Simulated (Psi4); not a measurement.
# CH2N2 (SMILES N#CN) at B3LYP/def2-TZVP

What is the energy change on altering one bond length of CH2N2 at B3LYP/def2-TZVP? 

The results are computed with Psi4 1.11.

**What was measured.**

NIST CCCBDB quotes, for the gas: dipole moment 4.32 D.

The results are compared with them further down.

## Step 1: The structure to begin with

The species is CH2N2 (5 atoms), meant as a singlet with charge 0. As SMILES, `N#CN`. Geometry: relaxed at PBE0-D4/def2-TZVP.

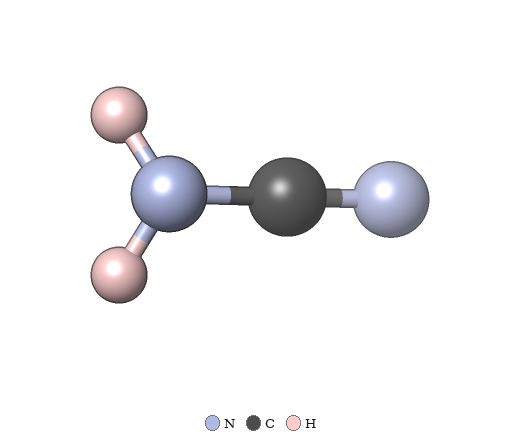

The structure, seen from a chosen angle (nitrogen light blue, carbon dark grey, hydrogen pink).

## Step 2: Energy and gradient at B3LYP/def2-TZVP

Input file job.py:

```python
import psi4

psi4.set_memory(2200000000)
psi4.set_num_threads(1)
psi4.core.set_output_file('ch2n2.out', False)

m = psi4.geometry("""
0 1
N      0.447810    -1.270520     1.345510
C      0.216740    -0.523780     0.496350
N     -0.007960     0.313840    -0.518670
H     -0.900000     0.205110    -0.976640
H      0.243420     1.275350    -0.346570
units angstrom
symmetry c1
no_reorient
no_com
""")

psi4.set_options({
    'basis': 'def2-TZVP',
    'puream': True,
    'e_convergence': 1e-09,
    'd_convergence': 1e-08,
    'scf_type': 'pk',
    'dft_radial_points': 99,
    'dft_spherical_points': 590,
})

result = psi4.gradient("b3lyp")
print('gradient / Eh bohr^-1')
print(result.np.round(6))
for k, v in sorted(psi4.core.scalar_variables().items()):
    print(f'{k:45s} {v:18.10f}')
```

Launch:

```console
$ python job.py
```

ch2n2.out:

```text
gradient() will perform analytic gradient computation.

   => Loading Basis Set <=

    Name: DEF2-TZVP
    Role: ORBITAL
    Keyword: BASIS

         ---------------------------------------------------------
                                   SCF
                              RKS Reference
                        1 Threads,   2098 MiB Core
         ---------------------------------------------------------

  ==> Geometry <==

    Molecular point group: c1
    Full point group: C1

    Geometry (in Angstrom), charge = 0, multiplicity = 1:

       Center              X                  Y                   Z               Mass
    ------------   -----------------  -----------------  -----------------  -----------------
         N            0.447810000000    -1.270520000000     1.345510000000    14.003074004430
         C            0.216740000000    -0.523780000000     0.496350000000    12.000000000000
         N           -0.007960000000     0.313840000000    -0.518670000000    14.003074004430
         H           -0.900000000000     0.205110000000    -0.976640000000     1.007825032230
         H            0.243420000000     1.275350000000    -0.346570000000     1.007825032230

  Running in c1 symmetry.

  Rotational constants: A =      8.56284  B =      0.25964  C =      0.25608 [cm^-1]
  Rotational constants: A = 256707.42300  B =   7783.84048  C =   7677.01953 [MHz]
  Nuclear repulsion =   59.596520300164052

  Charge       = 0
  Multiplicity = 1
  Electrons    = 22
  Nalpha       = 11
  Nbeta        = 11

  ==> Algorithm <==

  SCF Algorithm Type is PK.
  DIIS enabled.
  MOM disabled.
  Fractional occupation disabled.
  Guess Type is SAD.
  Energy threshold   = 1.00e-09
  Density threshold  = 1.00e-08
  Integral threshold = 1.00e-12

  ==> Primary Basis <==

  Basis Set: DEF2-TZVP
    Blend: DEF2-TZVP
    Number of shells: 41
    Number of basis functions: 105
    Number of Cartesian functions: 120
    Spherical Harmonics?: true
    Max angular momentum: 3

  ==> DFT Potential <==

   => LibXC <=

    Version 7.1.2

   => Composite Functional: B3LYP <=

    B3LYP Hyb-GGA Exchange-Correlation Functional

    Deriv               =              1
    GGA                 =           TRUE
    Meta                =          FALSE

    Exchange Hybrid     =           TRUE
    MP2 Hybrid          =          FALSE

   => Exchange Functionals <=

    0.0800   Slater exchange
    0.7200         Becke 88

   => Exact (HF) Exchange <=

    0.2000               HF

   => Correlation Functionals <=

    0.1900   Vosko, Wilk & Nusair (VWN5_RPA)
    0.8100   Lee, Yang & Parr

   => LibXC Density Thresholds  <==

    XC_HYB_GGA_XC_B3LYP:  1.00E-15

   => Molecular Quadrature <=

    Radial Scheme          =       TREUTLER
    Pruning Scheme         =           NONE
    Nuclear Scheme         =       TREUTLER

    Blocking Scheme        =         OCTREE
    BS radius alpha        =              1
    Pruning alpha          =              1
    Radial Points          =             99
    Spherical Points       =            590
    Total Points           =         279816
    Total Blocks           =           2074
    Max Points             =            256
    Max Functions          =            104
    Weights Tolerance      =       1.00E-15

  ==> Integral Setup <==

  Using in-core PK algorithm.
   Calculation information:
      Number of atoms:                   5
      Number of AO shells:              41
      Number of primitives:             72
      Number of atomic orbitals:       120
      Number of basis functions:       105

      Integral cutoff                 1.00e-12
      Number of threads:                 1

  Performing in-core PK
  Using 30974790 doubles for integral storage.
  We computed 357497 shell quartets total.
  Whereas there are 371091 unique shell quartets.

  ==> DiskJK: Disk-Based J/K Matrices <==

    J tasked:                  Yes
    K tasked:                  Yes
    wK tasked:                  No
    Memory [MiB]:              927
    Schwarz Cutoff:          1E-12

  Cached 50.0% of DFT collocation blocks in 0.358 [GiB].

  Minimum eigenvalue in the overlap matrix is 1.6450383170E-04.
  Reciprocal condition number of the overlap matrix is 2.4778337575E-05.
    Using symmetric orthogonalization.

  ==> Pre-Iterations <==

  SCF Guess: Superposition of Atomic Densities via on-the-fly atomic UHF (no occupation information).

   -------------------------
    Irrep   Nso     Nmo
   -------------------------
     A        105     105
   -------------------------
    Total     105     105
   -------------------------

  ==> Iterations <==

                        Total Energy        Delta E     RMS |[F,P]|

   @RKS iter SAD:  -148.28622171723762   -1.48286e+02   0.00000e+00
   @RKS iter   1:  -148.55241449562433   -2.66193e-01   8.08925e-03 DIIS/ADIIS
   @RKS iter   2:  -148.27255264850265    2.79862e-01   1.05166e-02 DIIS/ADIIS
   @RKS iter   3:  -148.79682396871567   -5.24271e-01   3.31391e-03 DIIS/ADIIS
   @RKS iter   4:  -148.84723617994479   -5.04122e-02   7.47668e-04 DIIS/ADIIS
   @RKS iter   5:  -148.84939819032331   -2.16201e-03   2.43955e-04 DIIS/ADIIS
   @RKS iter   6:  -148.84967399081367   -2.75800e-04   2.94154e-05 DIIS
   @RKS iter   7:  -148.84967895879896   -4.96799e-06   4.58720e-06 DIIS
   @RKS iter   8:  -148.84967905366352   -9.48646e-08   4.87359e-07 DIIS
   @RKS iter   9:  -148.84967905503862   -1.37510e-09   1.67568e-07 DIIS
   @RKS iter  10:  -148.84967905520665   -1.68029e-10   3.38997e-08 DIIS
   @RKS iter  11:  -148.84967905521469   -8.04334e-12   8.10190e-09 DIIS
  Energy and wave function converged.

  ==> Post-Iterations <==

   Electrons on quadrature grid:
      Ntotal   =   21.9999999854 ; deviation = -1.462e-08

    Orbital Energies [Eh]
    ---------------------

    Doubly Occupied:

       1A    -14.383540     2A    -14.306871     3A    -10.237411
       4A     -0.977907     5A     -0.892311     6A     -0.613119
       7A     -0.573687     8A     -0.414640     9A     -0.366009
      10A     -0.341647    11A     -0.285954

    Virtual:

      12A     -0.008726    13A      0.020111    14A      0.071959
      15A      0.074596    16A      0.112448    17A      0.204576
      18A      0.214138    19A      0.243259    20A      0.244539
      21A      0.322417    22A      0.348679    23A      0.369595
      24A      0.387109    25A      0.441887    26A      0.442245
      27A      0.486882    28A      0.492585    29A      0.576074
      30A      0.651386    31A      0.652043    32A      0.720617
      33A      0.853351    34A      0.879692    35A      0.901859
      36A      1.101924    37A      1.142951    38A      1.232759
      39A      1.266110    40A      1.270724    41A      1.345727
      42A      1.362893    43A      1.389064    44A      1.412222
      45A      1.415168    46A      1.471365    47A      1.623182
      48A      1.679129    49A      1.707916    50A      1.788576
      51A      1.847011    52A      1.909734    53A      1.935035
      54A      2.162221    55A      2.207169    56A      2.208802
      57A      2.292529    58A      2.324765    59A      2.376321
      60A      2.500144    61A      2.603405    62A      2.628105
      63A      2.637638    64A      2.692439    65A      2.744020
      66A      2.824975    67A      2.852518    68A      2.910250
      69A      2.919336    70A      2.992307    71A      3.117945
      72A      3.184576    73A      3.300745    74A      3.330060
      75A      3.379659    76A      3.652378    77A      3.923962
      78A      3.977514    79A      3.981797    80A      4.193376
      81A      4.308040    82A      4.351467    83A      4.519659
      84A      4.528545    85A      4.583033    86A      4.636633
      87A      4.673031    88A      4.689475    89A      4.751964
      90A      4.773731    91A      4.792101    92A      4.842682
      93A      4.979238    94A      5.247113    95A      5.256242
      96A      5.436990    97A      5.492674    98A      5.573880
      99A      5.837933   100A      5.839868   101A      5.884557
     102A      6.504669   103A     23.007591   104A     31.894748
     105A     32.221762

    Final Occupation by Irrep:
              A
    DOCC [    11 ]
    NA   [    11 ]
    NB   [    11 ]

  @RKS Final Energy:  -148.84967905521469

   => Energetics <=

    Nuclear Repulsion Energy =             59.5965203001640518
    One-Electron Energy =                -318.4928138998215559
    Two-Electron Energy =                 126.1963938064562711
    DFT Exchange-Correlation Energy =     -16.1497792620134426
    Empirical Dispersion Energy =           0.0000000000000000
    VV10 Nonlocal Energy =                  0.0000000000000000
    Total Energy =                       -148.8496790552146649

Computation Completed

Properties will be evaluated at   0.000000,   0.000000,   0.000000 [a0]

Properties computed using the SCF density matrix

 Multipole Moments:

 ------------------------------------------------------------------------------------
     Multipole            Electronic (a.u.)      Nuclear  (a.u.)        Total (a.u.)
 ------------------------------------------------------------------------------------

 L = 1.  Multiply by 2.5417464519 to convert [e a0] to [Debye]
 Dipole X            :         -7.6788604            7.0350913           -0.6437690
 Dipole Y            :         17.1233799          -15.7961829            1.3271970
 Dipole Z            :        -15.1509471           14.0647969           -1.0861501
 Magnitude           :                                                    1.8318331

 ------------------------------------------------------------------------------------

	total time  =          9 seconds =       0.15 minutes

         ------------------------------------------------------------
                                   SCF GRAD
         ------------------------------------------------------------

  ==> Geometry <==

    Molecular point group: c1
    Full point group: C1

    Geometry (in Angstrom), charge = 0, multiplicity = 1:

       Center              X                  Y                   Z               Mass
    ------------   -----------------  -----------------  -----------------  -----------------
         N            0.447810000000    -1.270520000000     1.345510000000    14.003074004430
         C            0.216740000000    -0.523780000000     0.496350000000    12.000000000000
         N           -0.007960000000     0.313840000000    -0.518670000000    14.003074004430
         H           -0.900000000000     0.205110000000    -0.976640000000     1.007825032230
         H            0.243420000000     1.275350000000    -0.346570000000     1.007825032230

  Nuclear repulsion =   59.596520300164052

  ==> Basis Set <==

  Basis Set: DEF2-TZVP
    Blend: DEF2-TZVP
    Number of shells: 41
    Number of basis functions: 105
    Number of Cartesian functions: 120
    Spherical Harmonics?: true
    Max angular momentum: 3

  ==> DirectJKGrad: Integral-Direct SCF Gradients <==

    Gradient:                    1
    J tasked:                  Yes
    K tasked:                  Yes
    wK tasked:                  No
    Integrals threads:           1
    Schwarz Cutoff:          1E-12

  ==> DFT Potential <==

   => LibXC <=

    Version 7.1.2

   => Composite Functional: B3LYP <=

    B3LYP Hyb-GGA Exchange-Correlation Functional

    Deriv               =              1
    GGA                 =           TRUE
    Meta                =          FALSE

    Exchange Hybrid     =           TRUE
    MP2 Hybrid          =          FALSE

   => Exchange Functionals <=

    0.0800   Slater exchange
    0.7200         Becke 88

   => Exact (HF) Exchange <=

    0.2000               HF

   => Correlation Functionals <=

    0.1900   Vosko, Wilk & Nusair (VWN5_RPA)
    0.8100   Lee, Yang & Parr

   => LibXC Density Thresholds  <==

    XC_HYB_GGA_XC_B3LYP:  1.00E-15

   => Molecular Quadrature <=

    Radial Scheme          =       TREUTLER
    Pruning Scheme         =           NONE
    Nuclear Scheme         =       TREUTLER

    Blocking Scheme        =         OCTREE
    BS radius alpha        =              1
    Pruning alpha          =              1
    Radial Points          =             99
    Spherical Points       =            590
    Total Points           =         279816
    Total Blocks           =           2074
    Max Points             =            256
    Max Functions          =            104
    Weights Tolerance      =       1.00E-15

  -Total Gradient:
     Atom            X                  Y                   Z
    ------   -----------------  -----------------  -----------------
       1       -0.000391807848     0.001184302497    -0.001298191389
       2       -0.000750803880     0.002201795206    -0.002381722604
       3        0.000570647549    -0.001963256832     0.002283977882
       4        0.000743880091    -0.000285348242     0.000950206329
       5       -0.000172045486    -0.001137423653     0.000445848519

	total time  =          4 seconds =       0.07 minutes
```

On the terminal:

```text
gradient / Eh bohr^-1
[[-0.000392  0.001184 -0.001298]
 [-0.000751  0.002202 -0.002382]
 [ 0.000571 -0.001963  0.002284]
 [ 0.000744 -0.000285  0.00095 ]
 [-0.000172 -0.001137  0.000446]]
CURRENT ENERGY                                   -148.8496790552
CURRENT REFERENCE ENERGY                         -148.8496790552
DD SOLVATION ENERGY                                 0.0000000000
DFT FUNCTIONAL TOTAL ENERGY                      -148.8496790552
DFT TOTAL ENERGY                                 -148.8496790552
DFT VV10 ENERGY                                     0.0000000000
DFT XC ENERGY                                     -16.1497792620
GRID ELECTRONS ALPHA                               10.9999999927
GRID ELECTRONS BETA                                10.9999999927
GRID ELECTRONS TOTAL                               21.9999999854
NUCLEAR REPULSION ENERGY                           59.5965203002
ONE-ELECTRON ENERGY                              -318.4928138998
PCM POLARIZATION ENERGY                             0.0000000000
PE ENERGY                                           0.0000000000
SCF ITERATION ENERGY                             -148.8496790552
SCF ITERATIONS                                     11.0000000000
SCF TOTAL ENERGY                                 -148.8496790552
TWO-ELECTRON ENERGY                               126.1963938065
XC GRID RADIAL POINTS                              99.0000000000
XC GRID SPHERICAL POINTS                          590.0000000000
XC GRID TOTAL POINTS                           279816.0000000000
```

Wall time 15 s (1 thread of Intel Xeon 6975P-C (Granite Rapids), shared host); peak memory 0.82 GiB.

(Part 1 of 2 ends here.)
